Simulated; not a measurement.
# V_P(1) in CdP₂: formation energy and charge states

A P vacancy (V_P(1)) in CdP₂ (Pna2₁), in a supercell of 72 atoms. The total energies were computed with HSE06, at geometries from PBEsol. The number in brackets tells inequivalent sites apart, in the order of the run's input. Formation energies are given with chemical potentials of the pure elements. For P this is the P-rich limit, where the defect costs the most; other conditions shift all charge states alike. Each straight piece belongs to one charge state, whose charge is the slope; dots mark the transition levels.

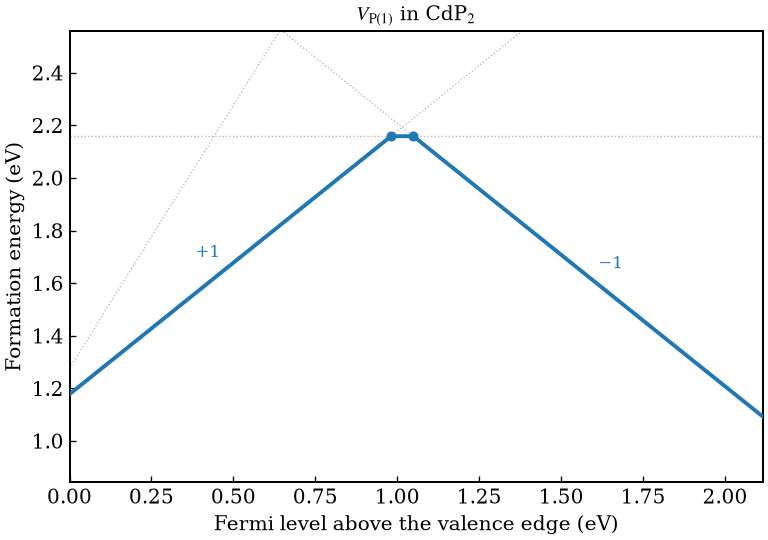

**Which charge state is the lowest with the Fermi level 0.4 eV above the valence edge, and what does the defect cost there?** +1, at 1.58 eV.

**Where is the level ε(0/−1)?** 1.05 eV above the valence edge, which is 1.07 eV below the conduction edge.

Charge states from +3 to −1 were run. In charge state +3 carriers would sit in a band of the host, so it is left out. Charged states carry corrections for the periodic images and the potential's zero, of up to 0.27 eV. The gap is 2.12 eV in HSE06. The host's structure is taken as given; whether CdP₂ has it at room conditions isn't tested.

Wall times in the study that this comes from, which may hold more runs than are used here, on shared hosts:

| run | level | formula | atoms | charge | k-mesh | cutoff | hardware | wall time |
| --- | --- | --- | --- | --- | --- | --- | --- | --- |
| cell relaxation | HSE06 | CdP2 | 12 | 0 | 2×4×4 | 420 eV | 32 threads of Arm Neoverse V2 | 1.7 min |
| SCF, from a saved state | HSE06 | Cd24P47 | 71 | -1 | 1×1×1 | 420 eV | 1 × NVIDIA GB200 with 32 threads of Arm Neoverse V2 | 9.2 s |
| SCF and fields at the nuclei, from a saved state | HSE06, spin-polarised | Cd24P47 | 71 | 0 | 1×1×1 | 420 eV | 1 × NVIDIA GB200 with 32 threads of Arm Neoverse V2 | 22 s |
| SCF, from a saved state | HSE06 | Cd24P47 | 71 | +1 | 1×1×1 | 420 eV | 1 × NVIDIA GB200 with 32 threads of Arm Neoverse V2 | 9.3 s |
| SCF and fields at the nuclei, from a saved state | HSE06, spin-polarised | Cd24P47 | 71 | +2 | 1×1×1 | 420 eV | 1 × NVIDIA GB200 with 32 threads of Arm Neoverse V2 | 23 s |
| SCF, from a saved state | HSE06 | Cd24P47 | 71 | +3 | 1×1×1 | 420 eV | 1 × NVIDIA GB200 with 32 threads of Arm Neoverse V2 | 9.1 s |
| SCF and bands | HSE06 | CdP2 | 24 | 0 | 1×1×3 | 420 eV | 1 × NVIDIA GB200 with 32 threads of Arm Neoverse V2 | 5.9 min |
| place-levels (post-processing) | HSE06 | Cd24P47 | 71 | 0 | – | – | 32 threads of Arm Neoverse V2 | 0.31 s |

Each time is that of one step. Some steps read the files of earlier runs, which need not all be listed here.
